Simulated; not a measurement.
# TaNi3: magnetic states

Aim, for TaNi3: make a base run at the listed cell, then find which magnetic order is lowest, then follow the energy without spin against volume.

Program: an electronic-structure code. Level of theory: DFT PBEsol, scalar-relativistic, plane waves, PAW. These are calculated values, not measurements.

## 1. Starting point

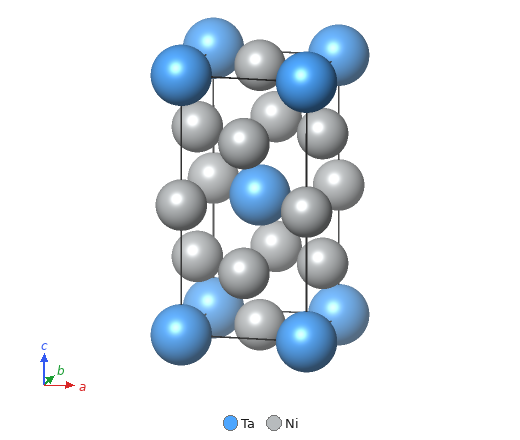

Start, viewed slightly off an axis; tantalum blue, nickel light grey. Atoms on the faces are drawn again on the opposite ones. The cell drawn here is the conventional one.

Structure file:

```
Ta Ni
1.0
    -1.81350    1.81350    3.72750
     1.81350   -1.81350    3.72750
     1.81350    1.81350   -3.72750
Ta Ni
1 3
Direct
  0.00000 0.00000 0.00000
  0.75000 0.25000 0.50000
  0.25000 0.75000 0.50000
  0.50000 0.50000 0.00000
```

The structure comes from the Crystallography Open Database; it is used as listed.

## 2. A first look at the start

File input.yaml:

```yaml
crystal:
  lattice:
    - [-1.8135, 1.8135, 3.7275]
    - [1.8135, -1.8135, 3.7275]
    - [1.8135, 1.8135, -3.7275]
  atoms:
    - { symbol: Ta, position: [0.0, 0.0, 0.0] }
    - { symbol: Ni, position: [0.75, 0.25, 0.5], spin: 2.0 }
    - { symbol: Ni, position: [0.25, 0.75, 0.5], spin: 2.0 }
    - { symbol: Ni, position: [0.5, 0.5, 0.0], spin: 2.0 }
basis:
  ecutwfc: 420
kpoints:
  mp_grid: { grid: [8, 8, 8] }
hamiltonian:
  xc: pbesol
scf:
  occupations: { method: gaussian, width: 0.1 }
output:
  forces: true
  stress: true
  eigenvalues: true
  populations: true
magnetization:
  spin_polarized: true
```

Run with:

```sh
$ dft run input.yaml --threads 1 --pin off --max-ram 2560MiB --backend cpu --events-out ev --progress --plain --runs-dir out
```

Log, cut to the lines that bear on the results:

```text
[...]
WARN: the starting moments were not kept: the SCF closed with an absolute magnetisation of 1.2e-6 μB, where they sum to 6 μB in size (3 sites). That is at most 0.1 of that sum. Measured as dr2_m measures the in/out step, that magnetisation stands 7.3e-13 eV from none, at or under the [...]
SCF converged after 13 iterations
Magnetization: -0.0000 μB (33.5000 up, 33.5000 down)
Absolute magnetization: 0.0000 μB (∫|ρ↑−ρ↓|, with the PAW one-centre terms)
Spin contamination: 0.0000 ħ² per cell (⟨S²⟩ above its minimum at these occupations)
Per-site moments (μB) at R_I (Å): [(1.087307563227098e-7, 1.0579289718374882), (-1.8297706825802404e-7, 1.0579289718374882), (-1.8297706801678162e-7, 1.0579289718374882), (-2.7941142021248007e-7, 1.0579289718374882)]
Free energy (F): -27222.948046 eV
[...]
E sigma→0 (E₀):  -27222.943406 eV
Entropy (-TS):   -0.009280 eV (-2.320 meV/atom)
Fermi energy:    19.120186 eV
[...]
--- Forces (eV/Å), atoms counted from 1 ---
  atom   1  Ta     0.00000000     0.00000000     0.00000000
  atom   2  Ni    -0.00000000    -0.00000000     0.00000000
  atom   3  Ni     0.00000000    -0.00000000     0.00000000
  atom   4  Ni     0.00000000    -0.00000000    -0.00000000
[...]
--- Stress (GPa, compression-positive) ---
       -6.871126      -0.000000       0.000000
       -0.000000      -6.871126      -0.000000
        0.000000       0.000000      -6.664013
  P = ⅓ Tr σ = -6.8021 GPa (-68.021 kbar)
--- Band table (eV; the first three rows and the last of 118) ---
[...]
--- Löwdin populations: 4 sites ---
  site symbol       q [e]    m [muB]
     0     Ta     13.0392     0.0000
     1     Ni     17.7120    -0.0000
     2     Ni     17.7120    -0.0000
     3     Ni     17.7725    -0.0000
  spilling = 0.011409 (of n_electrons = 67.000000)
```

Run time: 24 s. Hardware: 1 thread of Arm Neoverse V2, shared host; peak memory 0.52 GiB.

Site by site:

```
atom  Löwdin electrons
 Ta1             13.04
 Ni2             17.71
 Ni3             17.71
 Ni4             17.77
```

The Löwdin counts miss 0.76 of the 67 electrons, which the atomic orbitals do not span, so they are no charges.

From the probe: pressure -6.8 GPa, largest force 0.00 eV/Å, gap on this mesh none (metal). The gap decides the next run's mesh: 16×16×16 points.

## 3. Base run on a denser mesh

File input.yaml:

```yaml
crystal:
  lattice:
    - [-1.8135, 1.8135, 3.7275]
    - [1.8135, -1.8135, 3.7275]
    - [1.8135, 1.8135, -3.7275]
  atoms:
    - { symbol: Ta, position: [0.0, 0.0, 0.0] }
    - { symbol: Ni, position: [0.75, 0.25, 0.5] }
    - { symbol: Ni, position: [0.25, 0.75, 0.5] }
    - { symbol: Ni, position: [0.5, 0.5, 0.0] }
basis:
  ecutwfc: 420
kpoints:
  mp_grid: { grid: [16, 16, 16] }
hamiltonian:
  xc: pbesol
scf:
  occupations: { method: gaussian, width: 0.1 }
output:
  forces: true
  stress: true
  eigenvalues: true
  populations: true
```

Run with:

```sh
$ dft run input.yaml --threads 1 --pin off --max-ram 2560MiB --backend cpu --events-out ev --progress --plain --runs-dir out
```

Log, cut to the lines that bear on the results:

```text
Warning: RAYON_NUM_THREADS=1 ignored (pool sized by the plan → 1); use --threads N
[...]
Pseudopotentials: kind: paw
Pseudopotential: Ta, paw, valence charge 13, recommended cutoff 420 eV (normal), Ta.paw
Pseudopotential: Ni, paw, valence charge 18, recommended cutoff 420 eV (normal), Ni.paw
Functional definition: PBEsol
[...]
Crystal: 4 atoms, lattice volume = 49.036 Å³
Basis set: ecut = 420 eV, 977 PW (Γ), exchange–correlation on 64×64×64 points (8 copies of the dense FFT grid, shifted against one another)
Bands: 41, of which v1, the nominal top of the filled ones, is band 34 counted from 1 (33 counted from 0)
Symmetry: 16 space group operations
Space group: I4/mmm (ITA 139), of the structure as read, at distance tolerance 3.7e-5 Å
k-points: 349 of 4096
[...]
SCF iter   1: F=—  HF=-27222.963401 eV  |F-HF|=—  |Δ(HF+E_count)|=         —  Δρ=2.18e-2  dr2=1.40e-1  ethr=1.77e-3  ⟨swp⟩=5.4  Hψ=45153  notcnv=0
[...]
SCF converged after 7 iterations
Free energy (F): -27222.947326 eV
[...]
E sigma→0 (E₀):  -27222.943845 eV
Entropy (-TS):   -0.006963 eV (-1.741 meV/atom)
Fermi energy:    19.174438 eV
[...]
--- Forces (eV/Å), atoms counted from 1 ---
  atom   1  Ta     0.00000000     0.00000000     0.00000000
  atom   2  Ni     0.00000000    -0.00000000     0.00000000
  atom   3  Ni     0.00000000    -0.00000000     0.00000000
  atom   4  Ni     0.00000000     0.00000000    -0.00000000
[...]
--- Stress (GPa, compression-positive) ---
       -6.943839       0.000000       0.000000
        0.000000      -6.943839       0.000000
       -0.000000      -0.000000      -6.507716
  P = ⅓ Tr σ = -6.7985 GPa (-67.985 kbar)
--- Band table (eV; the first three rows and the last of 349) ---
[...]
--- Löwdin populations: 4 sites ---
  site symbol       q [e]
     0     Ta     13.0387
     1     Ni     17.7121
     2     Ni     17.7121
     3     Ni     17.7718
  spilling = 0.011422 (of n_electrons = 67.000000)
```

It took 39 s on 1 thread of Arm Neoverse V2, shared host; peak memory 0.71 GiB.

Per atom:

```
atom  Löwdin electrons
 Ta1             13.04
 Ni2             17.71
 Ni3             17.71
 Ni4             17.77
```

The Löwdin counts miss 0.77 of the 67 electrons, which the atomic orbitals do not span, so they are no charges.

Read-out: -6805.7360 eV/atom at zero smearing, pressure -6.80 GPa and no gap on the mesh.

## 4. Magnetic start: large parallel starting moments

File input.yaml:

```yaml
crystal:
  lattice:
    - [-1.8135, 1.8135, 3.7275]
    - [1.8135, -1.8135, 3.7275]
    - [1.8135, 1.8135, -3.7275]
  atoms:
    - { symbol: Ta, position: [0.0, 0.0, 0.0] }
    - { symbol: Ni, position: [0.75, 0.25, 0.5], spin: 3.5 }
    - { symbol: Ni, position: [0.25, 0.75, 0.5], spin: 3.5 }
    - { symbol: Ni, position: [0.5, 0.5, 0.0], spin: 3.5 }
basis:
  ecutwfc: 420
kpoints:
  mp_grid: { grid: [16, 16, 16] }
hamiltonian:
  xc: pbesol
scf:
  occupations: { method: gaussian, width: 0.1 }
  lower_state_search: "off"
output:
  forces: true
  stress: true
  eigenvalues: true
  populations: true
magnetization:
  spin_polarized: true
```

Run with:

```sh
$ dft run input.yaml --threads 1 --pin off --max-ram 2560MiB --backend cpu --events-out ev --progress --plain --runs-dir out
```

Log, cut to the lines that bear on the results:

```text
Warning: RAYON_NUM_THREADS=1 ignored (pool sized by the plan → 1); use --threads N
[...]
[... 4 set-up lines as earlier in the session ...]
[...]
Crystal: 4 atoms, lattice volume = 49.036 Å³
Basis set: ecut = 420 eV, 977 PW (Γ), exchange–correlation on 64×64×64 points (8 copies of the dense FFT grid, shifted against one another)
Bands: 47, of which v1, the nominal top of the filled ones, is band 34 counted from 1 (33 counted from 0)
[... 2 set-up lines as earlier in the session ...]
Magnetic group: BNS 139.531 (UNI 1191), of the structure as read, at distance tolerance 3.7e-5 Å
k-points: 349 of 4096
[...]
Starting moments: Σ|m| = 10.5 μB on 3 of 4 sites
[...]
WARN: the starting moments were not kept: the SCF closed with an absolute magnetisation of 3.3e-6 μB, where they sum to 10.5 μB in size (3 sites). That is at most 0.1 of that sum. Measured as dr2_m measures the in/out step, that magnetisation stands 1.5e-12 eV from none, at or under the [...]
Per-site moments (μB) at R_I (Å): [(1.1396177491312475e-6, 1.0579289718374882), (-1.5381979789789705e-7, 1.0579289718374882), (-1.5381979756410183e-7, 1.0579289718374882), (-3.143497961800011e-7, 1.0579289718374882)]
Free energy (F): -27222.947326 eV
[...]
E sigma→0 (E₀):  -27222.943845 eV
Entropy (-TS):   -0.006963 eV (-1.741 meV/atom)
Fermi energy:    19.174419 eV
[...]
--- Forces (eV/Å), atoms counted from 1 ---
  atom   1  Ta     0.00000000     0.00000000    -0.00000000
  atom   2  Ni     0.00000000     0.00000000     0.00000000
  atom   3  Ni     0.00000000     0.00000000     0.00000000
  atom   4  Ni     0.00000000     0.00000000     0.00000000
[...]
--- Stress (GPa, compression-positive) ---
       -6.943968      -0.000000       0.000000
       -0.000000      -6.943968       0.000000
        0.000000       0.000000      -6.507740
  P = ⅓ Tr σ = -6.7986 GPa (-67.986 kbar)
--- Band table (eV; the first three rows and the last of 698) ---
[...]
--- Löwdin populations: 4 sites ---
  site symbol       q [e]    m [muB]
     0     Ta     13.0388     0.0000
     1     Ni     17.7121    -0.0000
     2     Ni     17.7121    -0.0000
     3     Ni     17.7718    -0.0000
  spilling = 0.011422 (of n_electrons = 67.000000)
```

Run time: 2.7 min. Hardware: 1 thread of Arm Neoverse V2, shared host; peak memory 1.2 GiB.

This run gives -6805.7360 eV/atom at zero smearing, pressure -6.80 GPa and no gap on the mesh. The moments have vanished. The log warns that the starting moments were lost.

## 5. Magnetic start: ferrimagnetic in the cell, signs ++-

Edit input.yaml of step 4 so:

```diff
@@ -7,5 +7,5 @@
     - { symbol: Ta, position: [0.0, 0.0, 0.0] }
-    - { symbol: Ni, position: [0.75, 0.25, 0.5], spin: 3.5 }
-    - { symbol: Ni, position: [0.25, 0.75, 0.5], spin: 3.5 }
-    - { symbol: Ni, position: [0.5, 0.5, 0.0], spin: 3.5 }
+    - { symbol: Ni, position: [0.75, 0.25, 0.5], spin: 2.0 }
+    - { symbol: Ni, position: [0.25, 0.75, 0.5], spin: 2.0 }
+    - { symbol: Ni, position: [0.5, 0.5, 0.0], spin: -2.0 }
 basis:
```

Run with:

```sh
$ dft run input.yaml --threads 1 --pin off --max-ram 2560MiB --backend cpu --events-out ev --progress --plain --runs-dir out
```

Log, cut to the lines that bear on the results:

```text
Warning: RAYON_NUM_THREADS=1 ignored (pool sized by the plan → 1); use --threads N
[...]
[... 4 set-up lines as earlier in the session ...]
[...]
Crystal: 4 atoms, lattice volume = 49.036 Å³
Basis set: ecut = 420 eV, 977 PW (Γ), exchange–correlation on 64×64×64 points (8 copies of the dense FFT grid, shifted against one another)
Bands: 44, of which v1, the nominal top of the filled ones, is band 34 counted from 1 (33 counted from 0)
[... 2 set-up lines as earlier in the session ...]
Magnetic group: BNS 139.531 (UNI 1191), of the structure as read, at distance tolerance 3.7e-5 Å
k-points: 349 of 4096
[...]
Starting moments: Σ|m| = 6 μB on 3 of 4 sites
[...]
WARN: the starting moments were not kept: the SCF closed with an absolute magnetisation of 8.5e-6 μB, where they sum to 6 μB in size (3 sites). That is at most 0.1 of that sum. Measured as dr2_m measures the in/out step, that magnetisation stands 2.5e-11 eV from none, at or under the [...]
Per-site moments (μB) at R_I (Å): [(-1.2534117455762472e-6, 1.0579289718374882), (1.298035619280821e-6, 1.0579289718374882), (1.2980356194005969e-6, 1.0579289718374882), (1.2161548353768988e-6, 1.0579289718374882)]
Free energy (F): -27222.947326 eV
[...]
E sigma→0 (E₀):  -27222.943845 eV
Entropy (-TS):   -0.006963 eV (-1.741 meV/atom)
Fermi energy:    19.174415 eV
[...]
--- Forces (eV/Å), atoms counted from 1 ---
  atom   1  Ta     0.00000000     0.00000000     0.00000000
  atom   2  Ni     0.00000000     0.00000000     0.00000000
  atom   3  Ni    -0.00000000    -0.00000000     0.00000000
  atom   4  Ni     0.00000000     0.00000000     0.00000000
[...]
--- Stress (GPa, compression-positive) ---
       -6.943796       0.000000       0.000000
        0.000000      -6.943796       0.000000
        0.000000       0.000000      -6.507557
  P = ⅓ Tr σ = -6.7984 GPa (-67.984 kbar)
--- Band table (eV; the first three rows and the last of 698) ---
[...]
--- Löwdin populations: 4 sites ---
  site symbol       q [e]    m [muB]
     0     Ta     13.0387    -0.0000
     1     Ni     17.7121     0.0000
     2     Ni     17.7121     0.0000
     3     Ni     17.7718     0.0000
  spilling = 0.011421 (of n_electrons = 67.000000)
```

Run time: 2.3 min. Hardware: 1 thread of Arm Neoverse V2, shared host; peak memory 1.1 GiB.

This run gives -6805.7360 eV/atom at zero smearing, pressure -6.80 GPa and no gap on the mesh. The moments have vanished. The log warns that the starting moments were lost.

(Continued in part 2 of 2.)
